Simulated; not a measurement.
# V_O (+1) in a 72-atom cell of SiO2 (P3_121)

Aim: the structure, spin and electronic states of V_O in SiO2 (P3_121) with charge +1. The model is a cell of 72 host atoms with 1 O taken out.

Method: plane-wave PAW DFT, r2SCAN; relaxation and single points of a defect supercell at fixed charge in a uniform background.

## Step 1: Starting point

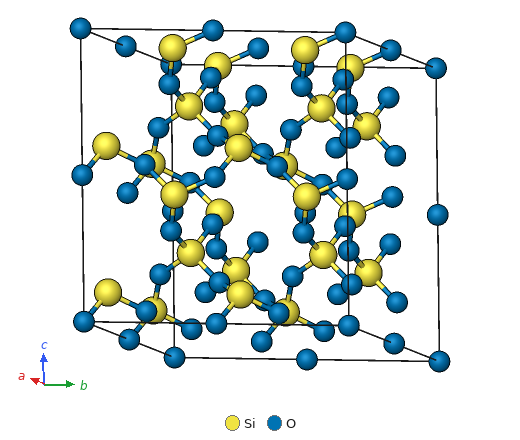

Start, viewed slightly off an axis; silicon yellow, oxygen blue. Bonds to atoms that aren't drawn are left out. Some periodic images of atoms are drawn too.

The cell holds 71 atoms: 24 Si and 47 O. Its edges and angles: a = 9.695 Å, b = 9.695 Å, c = 10.671 Å, α = 90.0°, β = 90.0°, γ = 120.0°. It derives from SiO2 (space group P3_121). Nearest the centre at fractional (0.293, 0.428, 0.559): Si10 at 1.59 Å, Si29 at 1.59 Å, O15 at 2.58 Å, O33 at 2.58 Å, O9 at 2.59 Å, O34 at 2.60 Å, O4 at 2.61 Å, O14 at 2.61 Å. The cell carries charge +1.

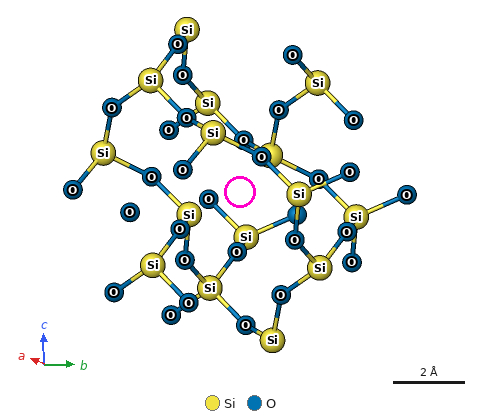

The atoms within 5 Å of the centre. A ring marks the centre wherever it is empty. Bonds to atoms that aren't drawn are left out.

As a file:

```xyz
71
Lattice="9.6946 0.0000 0.0000 -4.8473 8.3957 0.0000 0.0000 0.0000 10.6706" Properties=species:S:1:pos:R:3 pbc="T T T"
Si    1.2870    2.2292    0.0000
Si   -1.1366    1.9687    3.5569
Si    2.2732    0.0000    1.7784
O     0.3026    1.7346    4.1860
O     0.7701    3.5926    0.6291
O    -1.0727    3.0685    2.4076
O     1.3509    1.1294    1.1493
O     3.1938    0.6052    2.9277
O     2.7263    2.4633    4.7062
Si    1.2870    2.2292    5.3353
Si   -1.1366    1.9687    8.8921
Si    2.2732    0.0000    7.1137
O     0.3026    1.7346    9.5213
O    -1.0727    3.0685    7.7428
O     1.3509    1.1294    6.4846
O     3.1938    0.6052    8.2630
O     2.7263    2.4633   10.0414
Si   -1.1366    6.4271    0.0000
Si   -3.5603    6.1666    3.5569
Si   -0.1504    4.1979    1.7784
O    -2.1210    5.9325    4.1860
O    -1.6535    7.7905    0.6291
O    -3.4964    7.2664    2.4076
O    -1.0727    5.3273    1.1493
O     0.7701    4.8031    2.9277
O     0.3026    6.6611    4.7062
Si   -1.1366    6.4271    5.3353
Si   -3.5603    6.1666    8.8921
Si   -0.1504    4.1979    7.1137
O    -2.1210    5.9325    9.5213
O    -1.6535    7.7905    5.9644
O    -3.4964    7.2664    7.7428
O    -1.0727    5.3273    6.4846
O     0.7701    4.8031    8.2630
O     0.3026    6.6611   10.0414
Si    6.1343    2.2292    0.0000
Si    3.7107    1.9687    3.5569
Si    7.1205    0.0000    1.7784
O     5.1499    1.7346    4.1860
O     5.6174    3.5926    0.6291
O     3.7746    3.0685    2.4076
O     6.1982    1.1294    1.1493
O     8.0410    0.6052    2.9277
O     7.5736    2.4633    4.7062
Si    6.1343    2.2292    5.3353
Si    3.7107    1.9687    8.8921
Si    7.1205    0.0000    7.1137
O     5.1499    1.7346    9.5213
O     5.6174    3.5926    5.9644
O     3.7746    3.0685    7.7428
O     6.1982    1.1294    6.4846
O     8.0410    0.6052    8.2630
O     7.5736    2.4633   10.0414
Si    3.7107    6.4271    0.0000
Si    1.2870    6.1666    3.5569
Si    4.6969    4.1979    1.7784
O     2.7263    5.9325    4.1860
O     3.1938    7.7905    0.6291
O     1.3509    7.2664    2.4076
O     3.7746    5.3273    1.1493
O     5.6174    4.8031    2.9277
O     5.1499    6.6611    4.7062
Si    3.7107    6.4271    5.3353
Si    1.2870    6.1666    8.8921
Si    4.6969    4.1979    7.1137
O     2.7263    5.9325    9.5213
O     3.1938    7.7905    5.9644
O     1.3509    7.2664    7.7428
O     3.7746    5.3273    6.4846
O     5.6174    4.8031    8.2630
O     5.1499    6.6611   10.0414
```

Known beforehand: the electronic dielectric constant, (2.49, 2.49, 2.52), and the static one, (4.64, 4.64, 4.86), computed on the host (DFPT, PBEsol, on the r2SCAN cell), and a cell off the functional's own equilibrium shifts the ionic part.

The relaxed host is scaled by −1.5 % along all axes; the dielectric constants are those of the unstrained host.

The cell's shortest repeat is 9.7 Å.

The run is spin-polarised, with the moment locked to 1 μB.

## Step 2: Geometry, r2SCAN

Each atom starts 0.05 Å or so off its site in a random direction. Forces are taken at one point at (¼, ¼, ¼). The cell holds 1 electron fewer than the neutral one, with a uniform background that keeps it neutral on the whole. The electron count is odd, so at least one spin is unpaired; this run locks the moment at 1 μB.

Input file qp1_M1.relax/input.yaml:

```yaml
crystal:
  lattice:
    - [4.84728554, 0.0, 0.0]
    - [-2.42364277, 4.19787241, 0.0]
    - [0.0, 0.0, 5.33528674]
  atoms:
    - { symbol: Si, position: [0.53102872, 0.53102872, 0.0] }
    - { symbol: Si, position: [0.0, 0.46897128, 0.66666667] }
    - { symbol: Si, position: [0.46897128, 0.0, 0.33333333] }
    - { symbol: O, position: [0.26903805, 0.413213, 0.78458424] }
    - { symbol: O, position: [0.586787, 0.85582505, 0.11791757] }
    - { symbol: O, position: [0.14417495, 0.73096195, 0.4512509] }
    - { symbol: O, position: [0.413213, 0.26903805, 0.21541576] }
    - { symbol: O, position: [0.73096195, 0.14417495, 0.5487491] }
    - { symbol: O, position: [0.85582505, 0.586787, 0.88208243] }
  supercell: [2, 2, 2]
  defects: [{ vacancy: 13 }]
total_charge: 1
basis:
  ecutwfc: 500
  xc_grid: 2
hamiltonian:
  xc: r2scan
  pseudopotentials: { kind: paw, paw: { folder: soft_1 } }
kpoints:
  mp_grid: { grid: [1, 1, 1], shift: [0.25, 0.25, 0.25] }
magnetization:
  spin_polarized: true
  initial_magnetization: 1
  spin_locking: { lock_magnetization: hard }
scf:
  occupations: { method: fixed }
  max_iter: 100
output:
  forces: true
  charged_corrections: { epsilon: [2.49, 2.49, 2.52], static_epsilon: [4.64, 4.64, 4.86] }
relax:
  f_tol: 0.02
  max_steps: 80
  random_displacement: { amplitude: 0.05, seed: 8557 }
checkpoint:
  write: "../qp1_M1.relax.run"
  compress: false
  write_wavefunctions: true
  write_every: 100000
```

Run with:

```bash
$ dft run input.yaml --threads 4 --pin off --max-ram 15073MiB --backend cpu --events-out ev --progress --plain --runs-dir out
```

Numbers of over 12 decimals in the logs are rounded to 6 here.

The program printed:

```text
[... repeated set-up lines and file paths are left out, and long positions are rounded to six places ...]
Warning: This run holds its total moment fixed (magnetization.spin_locking.lock_magnetization: hard) and mixes its density by anderson or broyden (scf.mixing.algorithm, typed or taken by auto). [...]
Engine: dft, aarch64-unknown-linux-gnu
Pseudopotentials: kind: paw
Pseudopotential: Si, paw, valence charge 4, recommended cutoff 500 eV (meta_gga), soft_1/Si.paw
Pseudopotential: O, paw, valence charge 6, recommended cutoff 500 eV (meta_gga), soft_1/O.paw
Functional definition: r2SCAN
  parameter k0 = 0.174
  parameter k1 = 0.065
  parameter a1 = 4.9479
  exchange = r2scan_x(k0 = k0, k1 = k1, a1 = a1)
  correlation = r2scan_c
Crystal: 71 atoms, lattice volume = 868.512 Å³
Basis set: ecut = 500 eV, 22125 PW (Γ), exchange–correlation on 144×144×160 points (8 copies of the dense FFT grid, shifted against one another)
Bands: 260, of which v1, the nominal top of the filled ones, is band 189 counted from 1 (188 counted from 0)
Symmetry: 1 space group operations
k-points: 1
Non-local potential: Si, projectors of the file, l = 0: 2, l = 1: 2, l = 2: 1
Non-local potential: O, projectors of the file, l = 0: 2, l = 1: 2, l = 2: 1
PAW form: soft (Blöchl's): semilocal exchange-correlation on the pseudo side does not see the compensation charge
PAW frozen core: Si, regenerated for the run's functional (the file was generated under x = pbe(κ = 0.804, μ = 0.219515), c = pbe(β = 0.066725))
PAW frozen core: O, regenerated for the run's functional (the file was generated under x = pbe(κ = 0.804, μ = 0.219515), c = pbe(β = 0.066725))
PAW one-centre angular grid: Si, 302 points (default); XC on 160 Gauss nodes
PAW one-centre angular grid: O, 302 points (default); XC on 160 Gauss nodes
Initial density: superposition of atomic densities (chi_scale 0.1, normalization cell, long waves kept (reshape's long-wave potential 0.18 eV rms))
Starting moments: Σ|m| = 1 μB on 71 of 71 sites
Initial wavefunctions: pseudopotential atomic-orbital guess
Functional: x = r2scan, c = r2scan; τ floored in thin density (d = 2e-4 eV/Å³)
SCF iter   1: F=—  HF=-42184.945492 eV  |F-HF|=—  |Δ(HF+E_count)|=         —  Δρ=7.19e-2 (↑7.06e-2 ↓7.19e-2)  dr2=1.58e2  dr2_τ=4.54e0  dr2_m=1.37e-1  M=1.000 μB ∫|m|=1.047 μB  β_m=1.20  ethr=3.10e-3  ⟨swp⟩=5.0  Hψ=1992  notcnv=0  defer=138
preconditioner: auto → Resta (q_TF=auto, 2.374 Å⁻¹)  ε∞=2.5  [insulator: Δε(μ)=3.526 eV  Ē_g=19.669 eV  n_scr=212 (ndim 8)  ℏωp=24.5 eV  f_vac=0.001  ε∞_Penn≈2.5]
spin=Collinear: Resta preconditioning applied to the charge; magnetization (m = ρ↑ − ρ↓) channel mixes plain (no charge-response kernel on spin).
SCF iter   2: F=—  HF=-42152.706668 eV  |F-HF|=—  |Δ(HF+E_count)|=    3.22e1  Δρ=3.50e-2 (↑3.50e-2 ↓3.47e-2)  dr2=4.05e1  dr2_τ=4.65e-1  dr2_m=2.16e-3  M=1.000 μB ∫|m|=1.079 μB  β_m=1.20  ethr=3.10e-3  ⟨swp⟩=4.0  Hψ=936  notcnv=0  defer=137  κ⁻¹=1.0e0(r=1)
SCF iter   3: F=—  HF=-42148.981740 eV  |F-HF|=—  |Δ(HF+E_count)|=    3.72e0  Δρ=1.70e-2 (↑1.70e-2 ↓1.70e-2)  dr2=4.78e0  dr2_τ=9.33e-2  dr2_m=4.47e-3  M=1.000 μB ∫|m|=1.165 μB  β_m=1.20  ethr=3.10e-3  ⟨swp⟩=3.5  Hψ=1049  notcnv=0  defer=138  κ⁻¹=4.8e-2(r=2)
SCF iter   4: F=—  HF=-42149.511578 eV  |F-HF|=—  |Δ(HF+E_count)|=   5.30e-1  Δρ=1.09e-2 (↑1.07e-2 ↓1.09e-2)  dr2=1.71e0  dr2_τ=4.07e-2  dr2_m=2.22e-3  M=1.000 μB ∫|m|=1.098 μB  β_m=1.20  ethr=1.27e-3  ⟨swp⟩=3.0  Hψ=544  notcnv=0  defer=139  κ⁻¹=6.7e-3(r=3)
SCF iter   5: F=—  HF=-42149.770302 eV  |F-HF|=—  |Δ(HF+E_count)|=   2.59e-1  Δρ=1.47e-3 (↑1.47e-3 ↓1.36e-3)  dr2=4.60e-2  dr2_τ=1.04e-3  dr2_m=2.88e-3  M=1.000 μB ∫|m|=1.170 μB  β_m=1.20  ethr=4.53e-4  ⟨swp⟩=3.0  Hψ=678  notcnv=0  defer=139  κ⁻¹=4.0e-4(r=4)
SCF iter   6: F=—  HF=-42149.785617 eV  |F-HF|=—  |Δ(HF+E_count)|=   1.53e-2  Δρ=9.51e-4 (↑9.23e-4 ↓9.51e-4)  dr2=1.87e-2  dr2_τ=4.91e-4  dr2_m=6.88e-5  M=1.000 μB ∫|m|=1.085 μB  β_m=1.20  ethr=1.22e-5  ⟨swp⟩=2.5  Hψ=668  notcnv=0  defer=139  κ⁻¹=7.9e-5(r=5)
SCF iter   7: F=—  HF=-42149.796030 eV  |F-HF|=—  |Δ(HF+E_count)|=   1.04e-2  Δρ=4.40e-4 (↑3.53e-4 ↓4.40e-4)  dr2=2.95e-3  dr2_τ=9.91e-5  dr2_m=1.73e-4  M=1.000 μB ∫|m|=1.091 μB  β_m=1.20  ethr=4.97e-6  ⟨swp⟩=3.0  Hψ=768  notcnv=0  defer=139  κ⁻¹=1.3e-5(r=6)
SCF iter   8: F=—  HF=-42149.798963 eV  |F-HF|=—  |Δ(HF+E_count)|=   2.93e-3  Δρ=1.58e-4 (↑1.58e-4 ↓1.45e-4)  dr2=4.67e-4  dr2_τ=1.10e-5  dr2_m=8.04e-6  M=1.000 μB ∫|m|=1.077 μB  β_m=1.20  ethr=7.82e-7  ⟨swp⟩=2.0  Hψ=828  notcnv=0  defer=139  κ⁻¹=7.3e-6(r=7)
SCF iter   9: F=—  HF=-42149.799353 eV  |F-HF|=—  |Δ(HF+E_count)|=   3.90e-4  Δρ=8.13e-5 (↑7.22e-5 ↓8.13e-5)  dr2=1.11e-4  dr2_τ=2.70e-6  dr2_m=3.53e-6  M=1.000 μB ∫|m|=1.079 μB  β_m=1.20  ethr=1.24e-7  ⟨swp⟩=2.0  Hψ=600  notcnv=0  defer=139  κ⁻¹=7.3e-7(r=8)
SCF iter  10: F=—  HF=-42149.799429 eV  |F-HF|=—  |Δ(HF+E_count)|=   7.64e-5  Δρ=3.26e-5 (↑3.09e-5 ↓3.26e-5)  dr2=2.13e-5  dr2_τ=4.85e-7  dr2_m=4.01e-7  M=1.000 μB ∫|m|=1.077 μB  β_m=1.20  ethr=2.94e-8  ⟨swp⟩=2.5  Hψ=764  notcnv=0  defer=139  κ⁻¹=5.4e-7(r=8)
SCF iter  11: F=—  HF=-42149.799447 eV  |F-HF|=—  |Δ(HF+E_count)|=   1.80e-5  Δρ=1.28e-5 (↑1.17e-5 ↓1.28e-5)  dr2=2.69e-6  dr2_τ=9.58e-8  dr2_m=1.89e-7  M=1.000 μB ∫|m|=1.077 μB  β_m=1.20  ethr=2.65e-9  ⟨swp⟩=4.0  Hψ=1565  notcnv=0  κ⁻¹=1.3e-6(r=8)
SCF iter  12: F=-42149.799451 eV  HF=-42149.799450 eV  |F-HF|=7.69e-7  |Δ(HF+E_count)|=   2.92e-6  Δρ=6.45e-6 (↑6.36e-6 ↓6.45e-6)  dr2=7.83e-7  dr2_τ=2.32e-8  dr2_m=6.79e-9  M=1.000 μB ∫|m|=1.077 μB  ethr=7.12e-10  ⟨swp⟩=3.0  Hψ=1140  notcnv=0
SCF 1 converged in 12 iterations: F = -42149.799451 eV  dr2 = 7.83e-7
  greatest PAW one-centre occupation: 0.877 electrons in one spin orbital (limit 2), on the O atom at site 7 (counted from 0), in its partial waves of l = 0
relax step   1: F+E_penalty+E_count = -42149.79945085 eV  Δ(F+E_penalty+E_count) = +0.000e0 eV  max|allowed force component| = 4.338e0 eV/Å  Δτ_max = 0.0000 Å  (12 SCF iters, dr2 threshold 1.00e-5 eV, accepted)
[... the SCF cycles and remarks between the steps are left out from here to the last step ...]
relax step   2: F+E_penalty+E_count = -42152.12735046 eV  Δ(F+E_penalty+E_count) = -2.328e0 eV  max|allowed force component| = 2.699e0 eV/Å  Δτ_max = 0.0570 Å  (7 SCF iters, dr2 threshold 1.00e-4 eV, accepted)
relax step   3: F+E_penalty+E_count = -42154.05112814 eV  Δ(F+E_penalty+E_count) = -1.924e0 eV  max|allowed force component| = 8.538e-1 eV/Å  Δτ_max = 0.1689 Å  (8 SCF iters, dr2 threshold 1.00e-4 eV, accepted)
[...]
SCF iter   3: F=—  HF=-42154.147957 eV  |F-HF|=—  |Δ(HF+E_count)|=   1.11e-4  Δρ=5.66e-5 (↑5.66e-5 ↓5.61e-5)  dr2=6.46e-5  dr2_τ=2.40e-6  dr2_m=3.05e-7  M=1.000 μB ∫|m|=1.072 μB  β_m=1.20  ethr=1.44e-7  ⟨swp⟩=2.5  Hψ=751  notcnv=0  defer=137  κ⁻¹=1.0e-1(r=2)
SCF iter   4: F=—  HF=-42154.148677 eV  |F-HF|=—  |Δ(HF+E_count)|=   7.20e-4  Δρ=2.53e-5 (↑2.53e-5 ↓2.51e-5)  dr2=9.00e-6  dr2_τ=2.06e-7  dr2_m=2.73e-8  M=1.000 μB ∫|m|=1.072 μB  β_m=1.20  ethr=1.71e-8  ⟨swp⟩=2.0  Hψ=723  notcnv=0  defer=133  κ⁻¹=9.6e-4(r=3)
SCF iter   5: F=—  HF=-42154.148680 eV  |F-HF|=—  |Δ(HF+E_count)|=   3.18e-6  Δρ=1.10e-5 (↑1.07e-5 ↓1.10e-5)  dr2=1.84e-6  dr2_τ=4.61e-8  dr2_m=2.14e-8  M=1.000 μB ∫|m|=1.071 μB  β_m=1.20  ethr=2.39e-9  ⟨swp⟩=2.5  Hψ=816  notcnv=0  defer=133  κ⁻¹=3.9e-4(r=4)
SCF iter   6: F=—  HF=-42154.148681 eV  |F-HF|=—  |Δ(HF+E_count)|=   8.69e-7  Δρ=3.45e-6 (↑2.93e-6 ↓3.45e-6)  dr2=2.18e-7  dr2_τ=4.37e-9  dr2_m=6.86e-9  M=1.000 μB ∫|m|=1.071 μB  β_m=1.20  ethr=4.87e-10  ⟨swp⟩=3.0  Hψ=729  notcnv=0  defer=133  κ⁻¹=8.6e-5(r=5)
SCF iter   7: F=—  HF=-42154.148681 eV  |F-HF|=—  |Δ(HF+E_count)|=   1.47e-7  Δρ=1.47e-6 (↑1.47e-6 ↓1.43e-6)  dr2=5.30e-8  dr2_τ=1.17e-9  dr2_m=5.69e-10  M=1.000 μB ∫|m|=1.071 μB  β_m=1.20  ethr=2.65e-11  ⟨swp⟩=4.5  Hψ=1553  notcnv=0  κ⁻¹=1.4e-5(r=6)
SCF iter   8: F=-42154.148681 eV  HF=-42154.148681 eV  |F-HF|=1.67e-8  |Δ(HF+E_count)|=   4.42e-8  Δρ=9.70e-7 (↑9.51e-7 ↓9.70e-7)  dr2=1.88e-8  dr2_τ=4.01e-10  dr2_m=8.87e-11  M=1.000 μB ∫|m|=1.071 μB  ethr=1.41e-11  ⟨swp⟩=3.5  Hψ=1181  notcnv=0
SCF 9 converged in 8 iterations: F = -42154.148681 eV  dr2 = 1.88e-8
relax step   9: F+E_penalty+E_count = -42154.14868081 eV  Δ(F+E_penalty+E_count) = -1.811e-4 eV  max|allowed force component| = 4.608e-3 eV/Å  Δτ_max = 0.0054 Å  (8 SCF iters, accepted)
NSCF: frozen V_eff on 1 k-points
the band table was solved once a step of the walk had ended and its energy, with any forces and stress, was formed, with the checks that follow a solve (2826 applications of the Hamiltonian). They found nothing against the state; [...]
iter 1 solved again at ethr=4.97e-12 eV; its pass at ethr=3.10e-3 eV (dr2=1.88e-8 eV) is discarded
SCF iter   1: F=—  HF=-42154.148681 eV  |F-HF|=—  |Δ(HF+E_count)|=         —  Δρ=9.71e-7 (↑9.50e-7 ↓9.71e-7)  dr2=1.88e-8  dr2_τ=4.02e-10  dr2_m=8.78e-11  M=1.000 μB ∫|m|=1.071 μB  β_m=1.20  ethr=4.97e-12  ⟨swp⟩=1.0  Hψ=1442  notcnv=0
SCF iter   2: F=-42154.148681 eV  HF=-42154.148681 eV  |F-HF|=1.07e-8  |Δ(HF+E_count)|=   7.77e-9  Δρ=7.12e-7 (↑7.07e-7 ↓7.12e-7)  dr2=1.10e-8  dr2_τ=2.34e-10  dr2_m=9.96e-12  M=1.000 μB ∫|m|=1.071 μB  ethr=4.97e-12  ⟨swp⟩=3.0  Hψ=907  notcnv=0
SCF 10 converged in 2 iterations: F = -42154.148681 eV  dr2 = 1.10e-8
NSCF: frozen V_eff on 1 k-points
the band table was solved once a step of the walk had ended and its energy, with any forces and stress, was formed, with the checks that follow a solve (1819 applications of the Hamiltonian). They found nothing against the state; [...]
SCF converged after 2 iterations
Stability not checked: this state was not tested for a lower state beside it, because the mixer in use, unlike msr1, does not test its closes by its own steps (another_mixer; see scf.mixing.algorithm and scf.lower_state_search)
Magnetization: 1.0000 μB (189.0000 up, 188.0000 down)
Absolute magnetization: 1.0758 μB (∫|ρ↑−ρ↓|, with the PAW one-centre terms)
Spin contamination: 0.0029 ħ² per cell (⟨S²⟩ above its minimum at these occupations)
Per-site moments (μB) at R_I (Å): [(-2.950179267233676e-6, 0.663230), (5.1369937991929844e-5, 0.661189), (6.365814817359629e-6, 0.663845), [... 68 left out ...]
Free energy (F): -42154.148681 eV
Harris-Foulkes:  -42154.148681 eV  (|F-HF|=1.07e-8)
Internal energy: -42154.148681 eV  (E = F + TS)
E sigma→0 (E₀):  -42154.148681 eV
Fermi energy:    2.948911 (↑ 2.948911, ↓ 2.384397) eV
--- Per-component energies (eV) ---
  E_band       = -1771.863527
  E_kinetic    = 9221.889666
  E_local      = -22467.918096  (includes V_loc(G=0)·N_el)
  E_nonlocal   = 2939.479954
  E_hartree    = 8243.669874
  E_xc         = -4644.609519
  E_vxc        = -6110.858065  (∫ρ·V_xc dr)
  E_paw        = -20237.642848  (= ΣΔE_a)
  E_vpaw       = -2222.674312  (= ΣTr[D̂ρ^β])
  E_aug_tail   = 0.013070  (compensation charges beyond the density's cutoff)
  E_vtau       = 380.865011  (kinetic-family band-sum trace: ∫τ·v_τ [+ j·A + Jᵃ·Aᵃ] dr)
  E_ewald      = -15205.695155
  E_core_change = -3.335627  (= ΣΔE_core)
  E_smearing   = -0.000000  (= −TS)
  E_closure    = 0.000000  (closes the sum)
  E_deformation_potential = 12.286449  (in the stress; not in F)
  Σ components = -42154.148681   (vs F -42154.148681, Δ=0.00e0)
--- Forces (eV/Å), atoms counted from 1 ---
  atom   1  Si     0.00025901     0.00040951    -0.00158191
  atom   2  Si    -0.00047848    -0.00095422    -0.00043082
  [... 1 atom left out ...]
  atom   4  O      0.00043367     0.00098561     0.00267036
  [... 4 atoms left out ...]
  atom   9  O     -0.00010183    -0.00015245    -0.00189362
  atom  10  Si    -0.00037926    -0.00105107     0.00306868
  [... 3 atoms left out ...]
  atom  14  O     -0.00031902    -0.00251260     0.00015226
  atom  15  O     -0.00185968     0.00283551    -0.00339482
  [... 9 atoms left out ...]
  atom  25  O     -0.00068786     0.00012252     0.00066071
  [... 3 atoms left out ...]
  atom  29  Si     0.00208270    -0.00084090    -0.00461287
  [... 3 atoms left out ...]
  atom  33  O      0.00081542     0.00065650    -0.00246843
  atom  34  O      0.00043408     0.00041820     0.00234311
  [... 9 atoms left out ...]
  atom  44  O      0.00111998    -0.00007032     0.00059555
  [... 27 atoms left out ...]
  max |Σ_I F_I| component: 6.36e-4 eV/Å
--- Charged-cell corrections in eV (Makov–Payne, q = +1.000 e, ε = [4.640, 4.640, 4.860]) ---
  F (periodic)     = -42154.148681  (uncorrected; the corrections below are reported, never added to it)
  E_corr1          = +0.454796  (monopole, q²α_M/2ε̄L, of the cell on which ε is isotropic)
  F Makov-Payne    = -42153.693884  (F + E_corr1; no measured alignment; for a localised charge, not one spread in a band: unchecked)
  no potential alignment in this run, which stands beside a crystal: run the host's input off dft write-host-input, and read the two finished runs by dft place-levels (neither reads a slab, a wire or a sheet, whose cell leaves a vacuum)
--- Band table (eV) ---
  k-point 0 ↑: bands = ["-18.0032", "-17.8845", "-17.7263", "-17.6893", [... 252 left out ...] "15.2325", "15.2878", "15.3646", "15.4300"]
  k-point 0 ↓: bands = ["-17.9497", "-17.8255", "-17.7080", "-17.6707", [... 252 left out ...] "15.2479", "15.3244", "15.3916", "15.4403"]
--- Relaxed structure (9 steps of the walk, 8 accepted, 0 SCFs on fresh bases) ---
  F+E_penalty+E_count = -42154.14868081 eV   max|allowed force component| = 4.608e-3 eV/Å
  atoms:
    - { symbol: Si, position: [0.267581, 0.268217, 0.001719] }
    - { symbol: Si, position: [-0.006259, 0.237549, 0.333549] }
    [... 1 atom left out ...]
    - { symbol: O, position: [0.136846, 0.220733, 0.397648] }
    [... 4 atoms left out ...]
    - { symbol: O, position: [0.434315, 0.308004, 0.446691] }
    - { symbol: Si, position: [0.264923, 0.261085, 0.504107] }
    [... 3 atoms left out ...]
    - { symbol: O, position: [0.065522, 0.347186, 0.715193] }
    - { symbol: O, position: [0.206050, 0.134340, 0.614396] }
    [... 9 atoms left out ...]
    - { symbol: O, position: [0.360189, 0.566275, 0.280290] }
    [... 3 atoms left out ...]
    - { symbol: Si, position: [0.231355, 0.489215, 0.669219] }
    [... 3 atoms left out ...]
    - { symbol: O, position: [0.215206, 0.616550, 0.588728] }
    - { symbol: O, position: [0.368229, 0.557035, 0.772084] }
    [... 9 atoms left out ...]
    - { symbol: O, position: [0.927859, 0.301310, 0.443815] }
    [... 27 atoms left out ...]
```

The job ended after 5.4 min (4 threads of Arm Neoverse V2, shared host; peak memory 3.5 GiB).

(Part 1 of 2 ends here.)

[Logs are printed without paths, hosts, clocks, repeated set-up lines and the standing remarks that a program may print on its own settings, such as how far it seeks lower states.]

[Hosts, paths, dates, database ids (printed as entryN), source tags and the programs' standing remarks are cut or masked in the printed files.]

[A defect's name tells the site on which it was built; relaxed atoms can leave that site.]

[For some hosts the program warned that the k-mesh of the response run may be too coarse for force constants and the static dielectric constant; such warnings are not shown here.]
